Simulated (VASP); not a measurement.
# CuTe under strain, part 2 of 4

Aim: follow the pressure of CuTe through compression, expansion and shear. All runs use r2SCAN. Left out of this account: 1 further run (fields: a reference on another mesh). The start is a cell from a database of measured crystal structures.

VASP 6.6.1; r2SCAN, no spin polarisation; plane waves and PAW (Cu, Te).

Still holding for the runs below: This run has no spin polarisation, although Cu can carry a moment. The k-mesh is coarse for a metal. Spin-orbit coupling is off here; with elements this heavy it splits and shifts levels by tenths of an eV or more.

So far, pressure (GPa): step 2 (bands, cell as listed) -0.412.

## 3. Bands, volume times 1.04

The cell is expanded evenly, with fractional positions held.

The input, INCAR:

```
SYSTEM = CuTe
PREC = Accurate
ENCUT = 400
EDIFF = 1E-06
NELM = 100
ISMEAR = -1
SIGMA = 0.05
LREAL = .FALSE.
ALGO = Normal
METAGGA = R2SCAN
LASPH = .TRUE.
NBANDS = 31
LORBIT = 11
LWAVE = .FALSE.
LCHARG = .FALSE.
KPAR = 4
```

The input, POSCAR:

```
CuTe
1.0
    3.1965179191      0.0000000000      0.0000000000
    0.0000000000      4.1458482804      0.0000000000
    0.0000000000      0.0000000000      7.0475368130
Cu Te
2 2
Direct
    0.0000000000      0.5000000000      0.4527000000
    0.5000000000      0.0000000000      0.5473000000
    0.0000000000      0.0000000000      0.2213000000
    0.5000000000      0.5000000000      0.7787000000
```

The input, KPOINTS:

```
Automatic mesh
0
Gamma
10 7 5
0 0 0
```

The input, KPOINTS_OPT:

```
Line mode
16
Line-mode
Reciprocal
  0.00000000   0.00000000   0.00000000 GAMMA
  0.50000000   0.00000000   0.00000000 X

  0.50000000   0.00000000   0.00000000 X
  0.50000000   0.50000000   0.00000000 S

  0.50000000   0.50000000   0.00000000 S
  0.00000000   0.50000000   0.00000000 Y

  0.00000000   0.50000000   0.00000000 Y
  0.00000000   0.00000000   0.00000000 GAMMA

  0.00000000   0.00000000   0.00000000 GAMMA
  0.00000000   0.00000000   0.50000000 Z

  0.00000000   0.00000000   0.50000000 Z
  0.50000000   0.00000000   0.50000000 U

  0.50000000   0.00000000   0.50000000 U
  0.50000000   0.50000000   0.50000000 R

  0.50000000   0.50000000   0.50000000 R
  0.00000000   0.50000000   0.50000000 T

  0.00000000   0.50000000   0.50000000 T
  0.00000000   0.00000000   0.50000000 Z

  0.00000000   0.50000000   0.00000000 Y
  0.00000000   0.50000000   0.50000000 T

  0.50000000   0.00000000   0.50000000 U
  0.50000000   0.00000000   0.00000000 X

  0.50000000   0.50000000   0.00000000 S
  0.50000000   0.50000000   0.50000000 R
```

Potentials, in the order of the species: Cu and Te (PBE family, release 64).

Run with:

```bash
$ mpirun -np 4 vasp_std
```

What it wrote:

```text
[banner, memory and clock lines left out]
running    4 mpi-ranks, on    1 nodes
 distrk:  each k-point on    1 cores,    4 groups
 distr:  one band on    1 cores,    1 groups

 POSCAR found type information on POSCAR CuTe
 POSCAR found :  2 types and       4 ions
 [... a notice as in an earlier step ...]

 LDA part: xc-table for (None), standard interpolation
 POSCAR, INCAR and KPOINTS ok, starting setup
 FFT: planning ... GRIDC
 FFT: planning ... GRID_SOFT
 FFT: planning ... GRID
 WAVECAR not read
 entering main loop
       N       E                     dE             d eps       ncg     rms          rms(c)
DAV:   1     0.165145774801E+03    0.16515E+03   -0.11785E+04  4472   0.104E+03
DAV:   2    -0.600833681610E+02   -0.22523E+03   -0.20694E+03  4667   0.249E+02
DAV:   3    -0.787675384851E+02   -0.18684E+02   -0.17896E+02  5656   0.892E+01
DAV:   4    -0.793881677979E+02   -0.62063E+00   -0.61892E+00  5837   0.152E+01
DAV:   5    -0.794111971494E+02   -0.23029E-01   -0.23026E-01  6298   0.283E+00    0.136E+01
DAV:   6    -0.749634068554E+02    0.44478E+01   -0.24473E+01  5601   0.112E+02    0.110E+01
DAV:   7    -0.726811169767E+02    0.22823E+01   -0.53459E+00  5845   0.595E+01    0.423E+00
DAV:   8    -0.728342414313E+02   -0.15312E+00   -0.11075E+00  6267   0.251E+01    0.292E+00
DAV:   9    -0.727067899054E+02    0.12745E+00   -0.42398E-01  6215   0.163E+01    0.764E-01
DAV:  10    -0.727184847440E+02   -0.11695E-01   -0.48295E-02  6906   0.515E+00    0.649E-01
DAV:  11    -0.727114661215E+02    0.70186E-02   -0.15852E-02  6096   0.321E+00    0.176E-01
DAV:  12    -0.727116953573E+02   -0.22924E-03   -0.19272E-03  5720   0.250E-01    0.671E-02
DAV:  13    -0.727116822877E+02    0.13070E-04   -0.68412E-05  7110   0.940E-02    0.391E-02
DAV:  14    -0.727116570933E+02    0.25194E-04   -0.40923E-05  5999   0.178E-01    0.171E-02
DAV:  15    -0.727116578176E+02   -0.72431E-06   -0.13217E-05  7047   0.234E-02    0.864E-03
DAV:  16    -0.727116572121E+02    0.60556E-06   -0.74549E-07  3100   0.206E-02
   1 F= -.72711657E+02 E0= -.72701454E+02  d E =-.204074E-01
 Start KPOINTS_OPT (optional k-point list driver)
k-point batch [1-72\192]
       N       E                     dE             ncg
DAV:   1     0.227784792304E+05   -0.24134E+05     4464
DAV:   2     0.647182122962E+04   -0.16307E+05     4681
DAV:   3     0.499992475997E+04   -0.14719E+04     5515
DAV:   4     0.494870059107E+04   -0.51224E+02     5831
DAV:   5     0.494691399432E+04   -0.17866E+01     6268
DAV:   6     0.494686562561E+04   -0.48369E-01     6083
DAV:   7     0.494686396993E+04   -0.16557E-02     6345
DAV:   8     0.494686396124E+04   -0.86881E-05     4568
DAV:   9     0.494686396061E+04   -0.62654E-06     3499
[...]
k-point batch [145-192\192]
       N       E                     dE             ncg
DAV:   1     0.281976438347E+05   -0.31253E+05     2976
DAV:   2     0.174244020449E+05   -0.10773E+05     3137
DAV:   3     0.165021729273E+05   -0.92223E+03     3697
DAV:   4     0.164713628327E+05   -0.30810E+02     3899
DAV:   5     0.164703489030E+05   -0.10139E+01     4297
DAV:   6     0.164703276733E+05   -0.21230E-01     4087
DAV:   7     0.164703272929E+05   -0.38044E-03     4234
DAV:   8     0.164703272892E+05   -0.36859E-05     2898
DAV:   9     0.164703272888E+05   -0.38998E-06     2411
```

It took 3.7 min on 4 MPI ranks of Intel Xeon Platinum 8375C at 2.90GHz (Ice Lake), shared host; peak memory 1.2 GiB; 14 min of CPU time.

Parts of OUTCAR (step 3):

```text
  LATTYP: Found a simple orthorhombic cell.
 ALAT       =     3.1965179191
 B/A-ratio  =     1.2969889065
 C/A-ratio  =     2.2047543581

 Found     72 irreducible k-points:

   ENCUT  =  400.0 eV  29.40 Ry    5.42 a.u.   5.21  6.76 11.49*2*pi/ulx,y,z

   NELECT =      34.0000    total number of electrons

 E-fermi :   5.8355

 k-point     1 :       0.0000    0.0000    0.0000
  band No.  band energies     occupation
    ...
     11       3.4352      2.00000
     12       3.5993      2.00000
     13       3.7155      2.00000
     14       4.0821      2.00000
     15       4.9540      2.00000
     16       6.0925      0.01164
     17       7.7733      0.00000
     18       7.7890      0.00000
     19       8.6341      0.00000
     20       9.1165      0.00000
    ...

 k-point     2 :       0.1000    0.0000    0.0000
  band No.  band energies     occupation
    ...
     11       3.4166      2.00000
     12       3.5317      2.00000
     13       3.6320      2.00000
     14       4.2933      2.00000
     15       5.0776      2.00000
     16       6.1502      0.00369
     17       6.6314      0.00000
     18       7.6979      0.00000
     19       8.0897      0.00000
     20       8.7475      0.00000
    ...

  Total       -0.6051053     -2.3637409     -2.0247896      0.0000000      0.0000000      0.0000000
  in kB      -10.3803896    -40.5492241    -34.7346230      0.0000000      0.0000000      0.0000000
  external PRESSURE =     -28.5547456 kB  Pullay stress =       0.0000000 kB

  energy-cutoff  :      400.00
  volume of cell :       93.40
      direct lattice vectors                 reciprocal lattice vectors
     3.196517919  0.000000000  0.000000000     0.312840417  0.000000000  0.000000000
     0.000000000  4.145848280  0.000000000     0.000000000  0.241205161  0.000000000
     0.000000000  0.000000000  7.047536813     0.000000000  0.000000000  0.141893548

 POSITION                                       TOTAL-FORCE (eV/Angst)
 -----------------------------------------------------------------------------------
      0.00000      2.07292      3.19042         0.000000      0.000000      0.104328
      1.59826      0.00000      3.85712         0.000000      0.000000     -0.104328
      0.00000      0.00000      1.55962         0.000000      0.000000      0.648700
      1.59826      2.07292      5.48792         0.000000      0.000000     -0.648700
 -----------------------------------------------------------------------------------
    total drift:                                0.000000      0.000000     -0.000000

  FREE ENERGIE OF THE ION-ELECTRON SYSTEM (eV)
  ---------------------------------------------------
  free  energy   TOTEN  =       -72.7116572121 eV

  energy  without entropy=      -72.6912497895  energy(sigma->0) =      -72.70145350

 total charge
# of ion       s       p       d       tot
------------------------------------------
    1        0.376   0.333   9.241   9.950
    2        0.376   0.333   9.241   9.950
    3        1.402   1.906   0.050   3.358
    4        1.402   1.906   0.050   3.358
--------------------------------------------------
tot          3.555   4.478  18.583  26.616

[... 5 parts as in an earlier step ...]

[... 6 further parts left out ...]
```

Numbers from this step:

```yaml
scf_cycles: 16
free_energy_toten: -72.7117 eV
energy_at_zero_smearing: -72.7015 eV
fermi_energy: 5.835 eV
pressure: -2.855 GPa
```

Electronic bands along the path, in eV, zero at the Fermi level; # counts the bands kept:

| point | #11 | #12 | #13 | #14 | #15 | #16 | #17 | #18 |
| --- | --- | --- | --- | --- | --- | --- | --- | --- |
| Γ | -2.12 | -1.75 | -0.88 | 0.26 | 1.94 | 1.95 | 2.80 | 3.28 |
| X | -2.22 | -2.22 | -1.23 | -1.23 | 0.48 | 0.48 | 3.48 | 3.48 |
| S | -2.00 | -2.00 | -1.64 | -1.64 | -1.49 | -1.49 | 2.63 | 2.63 |
| Y | -2.21 | -2.21 | -2.04 | -2.04 | 3.01 | 3.01 | 4.42 | 4.42 |
| Γ | -2.12 | -1.75 | -0.88 | 0.26 | 1.94 | 1.95 | 2.80 | 3.28 |
| Z | -1.94 | -1.90 | -1.75 | -0.38 | 2.27 | 2.82 | 2.87 | 3.52 |
| U | -2.14 | -2.14 | -0.59 | -0.59 | 0.49 | 0.49 | 1.94 | 1.94 |
| R | -2.07 | -2.07 | -1.76 | -1.76 | -1.40 | -1.40 | 3.82 | 3.82 |
| T | -2.21 | -2.21 | -1.63 | -1.63 | 2.03 | 2.03 | 3.02 | 3.02 |
| Z | -1.94 | -1.90 | -1.75 | -0.38 | 2.27 | 2.82 | 2.87 | 3.52 |
| jump to Y | -2.21 | -2.21 | -2.04 | -2.04 | 3.01 | 3.01 | 4.42 | 4.42 |
| T | -2.21 | -2.21 | -1.63 | -1.63 | 2.03 | 2.03 | 3.02 | 3.02 |
| jump to U | -2.14 | -2.14 | -0.59 | -0.59 | 0.49 | 0.49 | 1.94 | 1.94 |
| X | -2.22 | -2.22 | -1.23 | -1.23 | 0.48 | 0.48 | 3.48 | 3.48 |
| jump to S | -2.00 | -2.00 | -1.64 | -1.64 | -1.49 | -1.49 | 2.63 | 2.63 |
| R | -2.07 | -2.07 | -1.76 | -1.76 | -1.40 | -1.40 | 3.82 | 3.82 |

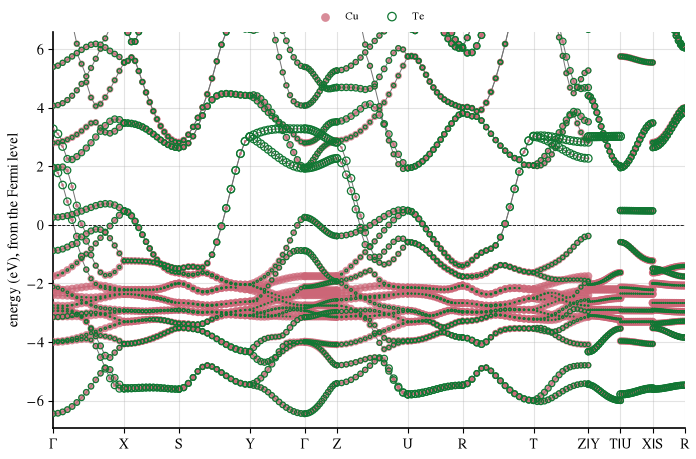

Electronic bands along the path; dots are coloured as in the legend, and their area grows with the weight.

Force by atom:

| atom | x (eV/Å) | y (eV/Å) | z (eV/Å) | size |
| --- | --- | --- | --- | --- |
| Cu1 | 0.000 | 0.000 | 0.104 | 0.104 |
| Cu2 | 0.000 | 0.000 | -0.104 | 0.104 |
| Te3 | 0.000 | 0.000 | 0.649 | 0.649 |
| Te4 | 0.000 | 0.000 | -0.649 | 0.649 |

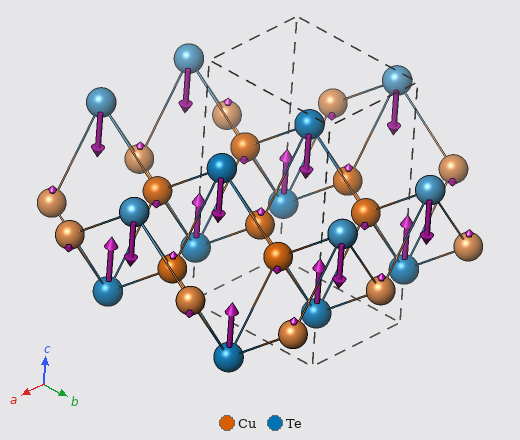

Force as arrows, the longest 0.649 eV/Å. 2×1×1 cells are drawn. Some periodic images of atoms are drawn too.

 The pressure is -2.86 GPa.

## 4. Bands, volume times 1.08

The cell is expanded evenly, with fractional positions held.

INCAR is that of step 3.

The input, POSCAR:

```
CuTe
1.0
    3.2369844671      0.0000000000      0.0000000000
    0.0000000000      4.1983329443      0.0000000000
    0.0000000000      0.0000000000      7.1367556110
Cu Te
2 2
Direct
    0.0000000000      0.5000000000      0.4527000000
    0.5000000000      0.0000000000      0.5473000000
    0.0000000000      0.0000000000      0.2213000000
    0.5000000000      0.5000000000      0.7787000000
```

KPOINTS is that of step 3.

KPOINTS_OPT is that of step 3.

Run with:

```bash
$ mpirun -np 4 vasp_std
```

What it wrote:

```text
[... set-up lines as in an earlier step ...]
 entering main loop
       N       E                     dE             d eps       ncg     rms          rms(c)
DAV:   1     0.163928072565E+03    0.16393E+03   -0.11677E+04  4464   0.103E+03
DAV:   2    -0.603829042087E+02   -0.22431E+03   -0.20604E+03  4681   0.246E+02
DAV:   3    -0.787297992147E+02   -0.18347E+02   -0.17549E+02  5619   0.881E+01
DAV:   4    -0.793491382479E+02   -0.61934E+00   -0.61772E+00  5847   0.151E+01
DAV:   5    -0.793691310950E+02   -0.19993E-01   -0.19991E-01  6404   0.260E+00    0.131E+01
DAV:   6    -0.749375786931E+02    0.44316E+01   -0.24903E+01  5564   0.112E+02    0.109E+01
DAV:   7    -0.726012895201E+02    0.23363E+01   -0.53920E+00  5838   0.582E+01    0.409E+00
DAV:   8    -0.727565946847E+02   -0.15531E+00   -0.12061E+00  6201   0.263E+01    0.299E+00
DAV:   9    -0.726215916952E+02    0.13500E+00   -0.41844E-01  6344   0.157E+01    0.787E-01
DAV:  10    -0.726378137172E+02   -0.16222E-01   -0.48975E-02  6914   0.502E+00    0.770E-01
DAV:  11    -0.726271792365E+02    0.10634E-01   -0.23054E-02  5936   0.403E+00    0.129E-01
DAV:  12    -0.726275866837E+02   -0.40745E-03   -0.29727E-03  7129   0.380E-01    0.919E-02
DAV:  13    -0.726275941407E+02   -0.74570E-05   -0.70227E-05  7003   0.882E-02    0.640E-02
DAV:  14    -0.726276115228E+02   -0.17382E-04   -0.19646E-05  6045   0.121E-01    0.519E-02
DAV:  15    -0.726275930137E+02    0.18509E-04   -0.32955E-05  5944   0.162E-01    0.313E-02
DAV:  16    -0.726275933247E+02   -0.31091E-06   -0.66740E-06  6980   0.183E-02
   1 F= -.72627593E+02 E0= -.72616729E+02  d E =-.217284E-01
 Start KPOINTS_OPT (optional k-point list driver)
k-point batch [1-72\192]
       N       E                     dE             ncg
DAV:   1     0.218677864048E+05   -0.23891E+05     4471
DAV:   2     0.565936651082E+04   -0.16208E+05     4688
DAV:   3     0.423506307089E+04   -0.14243E+04     5583
DAV:   4     0.418582250577E+04   -0.49241E+02     5852
DAV:   5     0.418416563959E+04   -0.16569E+01     6317
DAV:   6     0.418411786253E+04   -0.47777E-01     6119
DAV:   7     0.418411688975E+04   -0.97279E-03     6342
DAV:   8     0.418411688160E+04   -0.81518E-05     4618
DAV:   9     0.418411688094E+04   -0.65337E-06     3527
[...]
k-point batch [145-192\192]
       N       E                     dE             ncg
DAV:   1     0.276363149264E+05   -0.31617E+05     2983
DAV:   2     0.168857461661E+05   -0.10751E+05     3137
DAV:   3     0.159654486673E+05   -0.92030E+03     3713
DAV:   4     0.159344225413E+05   -0.31026E+02     3854
DAV:   5     0.159333855621E+05   -0.10370E+01     4291
DAV:   6     0.159333566428E+05   -0.28919E-01     4097
DAV:   7     0.159333563079E+05   -0.33492E-03     4298
DAV:   8     0.159333563037E+05   -0.41770E-05     2954
DAV:   9     0.159333563033E+05   -0.43815E-06     2457
```

It took 3.9 min on 4 MPI ranks; peak memory 1.3 GiB.

Parts of OUTCAR (step 4):

```text
  LATTYP: Found a simple orthorhombic cell.
 ALAT       =     3.2369844671
 B/A-ratio  =     1.2969889065
 C/A-ratio  =     2.2047543581

 Found     72 irreducible k-points:

   ENCUT  =  400.0 eV  29.40 Ry    5.42 a.u.   5.28  6.85 11.64*2*pi/ulx,y,z

   NELECT =      34.0000    total number of electrons

 E-fermi :   5.3730

 k-point     1 :       0.0000    0.0000    0.0000
  band No.  band energies     occupation
    ...
     11       3.1125      2.00000
     12       3.2652      2.00000
     13       3.3916      2.00000
     14       3.7206      2.00000
     15       4.5421      2.00000
     16       5.6222      0.01361
     17       7.2441      0.00000
     18       7.2683      0.00000
     19       8.1750      0.00000
     20       8.4841      0.00000
    ...

 k-point     2 :       0.1000    0.0000    0.0000
  band No.  band energies     occupation
    ...
     11       3.0949      2.00000
     12       3.2145      2.00000
     13       3.2958      2.00000
     14       3.9244      2.00000
     15       4.6579      2.00000
     16       5.6762      0.00464
     17       6.1566      0.00000
     18       7.1215      0.00000
     19       7.5868      0.00000
     20       8.2863      0.00000
    ...

  Total       -1.8582268     -3.7407098     -3.3940122      0.0000000      0.0000000      0.0000000
  in kB      -30.6966497    -61.7939962    -56.0667868      0.0000000      0.0000000      0.0000000
  external PRESSURE =     -49.5191442 kB  Pullay stress =       0.0000000 kB

  energy-cutoff  :      400.00
  volume of cell :       96.99
      direct lattice vectors                 reciprocal lattice vectors
     3.236984467  0.000000000  0.000000000     0.308929502  0.000000000  0.000000000
     0.000000000  4.198332944  0.000000000     0.000000000  0.238189780  0.000000000
     0.000000000  0.000000000  7.136755611     0.000000000  0.000000000  0.140119692

 POSITION                                       TOTAL-FORCE (eV/Angst)
 -----------------------------------------------------------------------------------
      0.00000      2.09917      3.23081         0.000000      0.000000      0.111618
      1.61849      0.00000      3.90595         0.000000      0.000000     -0.111618
      0.00000      0.00000      1.57936         0.000000      0.000000      0.908309
      1.61849      2.09917      5.55739         0.000000      0.000000     -0.908309
 -----------------------------------------------------------------------------------
    total drift:                                0.000000      0.000000     -0.000000

  FREE ENERGIE OF THE ION-ELECTRON SYSTEM (eV)
  ---------------------------------------------------
  free  energy   TOTEN  =       -72.6275933247 eV

  energy  without entropy=      -72.6058649502  energy(sigma->0) =      -72.61672914

 total charge
# of ion       s       p       d       tot
------------------------------------------
    1        0.364   0.308   9.242   9.914
    2        0.364   0.308   9.242   9.914
    3        1.402   1.893   0.045   3.340
    4        1.402   1.893   0.045   3.340
--------------------------------------------------
tot          3.532   4.402  18.574  26.508

[... 5 parts as in an earlier step ...]

[... 6 further parts left out ...]
```

This step gave:

- free energy (TOTEN): -72.6276 eV
- energy at zero smearing: -72.6167 eV
- Fermi energy: 5.373 eV
- pressure: -4.952 GPa

Electronic bands along the path, in eV, zero at the Fermi level; # counts the bands kept:

| point | #11 | #12 | #13 | #14 | #15 | #16 | #17 | #18 |
| --- | --- | --- | --- | --- | --- | --- | --- | --- |
| Γ | -1.98 | -1.65 | -0.83 | 0.25 | 1.87 | 1.90 | 2.80 | 3.11 |
| X | -2.09 | -2.09 | -1.14 | -1.14 | 0.45 | 0.45 | 3.43 | 3.43 |
| S | -1.89 | -1.89 | -1.54 | -1.54 | -1.38 | -1.38 | 2.69 | 2.69 |
| Y | -2.08 | -2.08 | -1.91 | -1.91 | 2.86 | 2.86 | 4.28 | 4.28 |
| Γ | -1.98 | -1.65 | -0.83 | 0.25 | 1.87 | 1.90 | 2.80 | 3.11 |
| Z | -1.81 | -1.78 | -1.65 | -0.34 | 2.19 | 2.69 | 2.86 | 3.54 |
| U | -2.02 | -2.02 | -0.56 | -0.56 | 0.47 | 0.47 | 1.99 | 1.99 |
| R | -1.95 | -1.95 | -1.63 | -1.63 | -1.33 | -1.33 | 3.80 | 3.80 |
| T | -2.08 | -2.08 | -1.53 | -1.53 | 2.04 | 2.04 | 2.87 | 2.87 |
| Z | -1.81 | -1.78 | -1.65 | -0.34 | 2.19 | 2.69 | 2.86 | 3.54 |
| jump to Y | -2.08 | -2.08 | -1.91 | -1.91 | 2.86 | 2.86 | 4.28 | 4.28 |
| T | -2.08 | -2.08 | -1.53 | -1.53 | 2.04 | 2.04 | 2.87 | 2.87 |
| jump to U | -2.02 | -2.02 | -0.56 | -0.56 | 0.47 | 0.47 | 1.99 | 1.99 |
| X | -2.09 | -2.09 | -1.14 | -1.14 | 0.45 | 0.45 | 3.43 | 3.43 |
| jump to S | -1.89 | -1.89 | -1.54 | -1.54 | -1.38 | -1.38 | 2.69 | 2.69 |
| R | -1.95 | -1.95 | -1.63 | -1.63 | -1.33 | -1.33 | 3.80 | 3.80 |

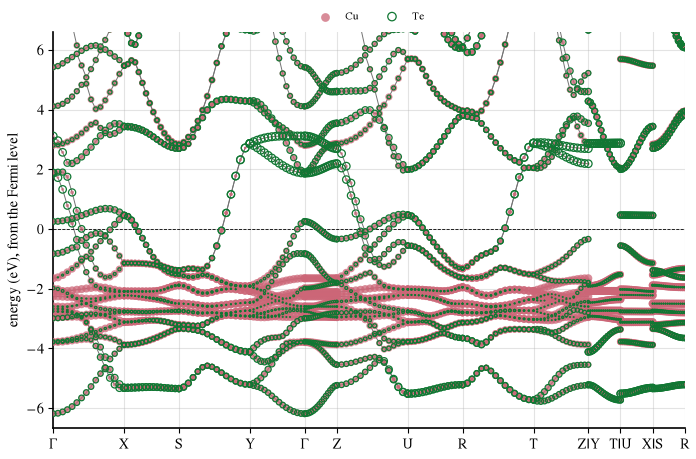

Electronic bands along the path; dots are coloured as in the legend, and their area grows with the weight.

Force by atom:

| atom | x (eV/Å) | y (eV/Å) | z (eV/Å) | size |
| --- | --- | --- | --- | --- |
| Cu1 | 0.000 | 0.000 | 0.112 | 0.112 |
| Cu2 | 0.000 | 0.000 | -0.112 | 0.112 |
| Te3 | 0.000 | 0.000 | 0.908 | 0.908 |
| Te4 | 0.000 | 0.000 | -0.908 | 0.908 |

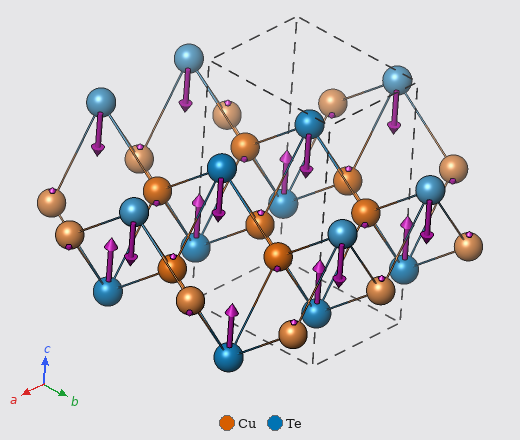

Force as arrows, the longest 0.908 eV/Å. 2×1×1 cells are drawn. Some periodic images of atoms are drawn too.

 The pressure is -4.95 GPa.

[end of part 2 of 4]

[Lines on the potential files, build, host, timing and source positions are cut from VASP's logs without a mark.]

[Logs are printed without paths, hosts, clocks, repeated set-up lines and the standing remarks that a program may print on its own settings, such as how far it seeks lower states.]

[Hosts, paths, dates, database ids (printed as entryN), source tags and the programs' standing remarks are cut or masked in the printed files.]

[A measured line is paired with the nearest computed mode of its activity, which favours agreement.]

[In band tables of VASP the shares of atoms and orbitals are scaled to a sum of 1 inside the atoms' spheres.]
